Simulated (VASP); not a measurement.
# The band structure of TiSi₂

TiSi₂ (space group Fddd, No. 70), a = 4.761 Å, b = 8.158 Å and c = 8.511 Å. The bands below were calculated in VASP with the PBEsol functional (7 × 7 × 7 k-points). Zero is the Fermi level.

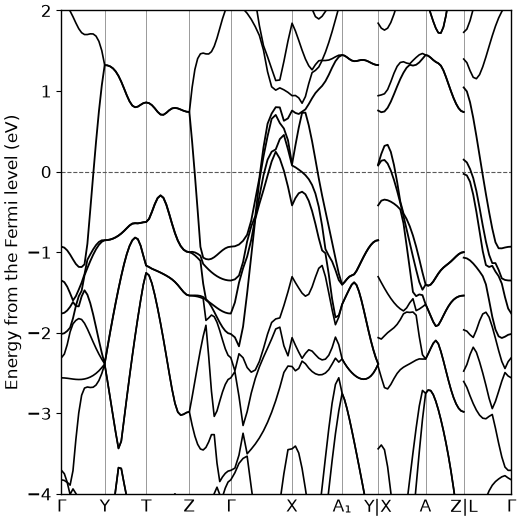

Four bands cross the Fermi level on these lines, so there is no gap. The lowest of them runs from −2.38 eV at Y to 0.25 eV between X and Γ (about 27 % of the way from X). Another, higher up, runs from −1.76 eV at Γ to 0.46 eV between X and Γ (about 13 % of the way from X).

Measured cost: 51 s on 4 MPI ranks of Intel Xeon 6975P-C (Granite Rapids), shared host (VASP, SCF and bands, PBEsol, TiSi2, 6 atoms, k-mesh 7×7×7, cutoff 400 eV).
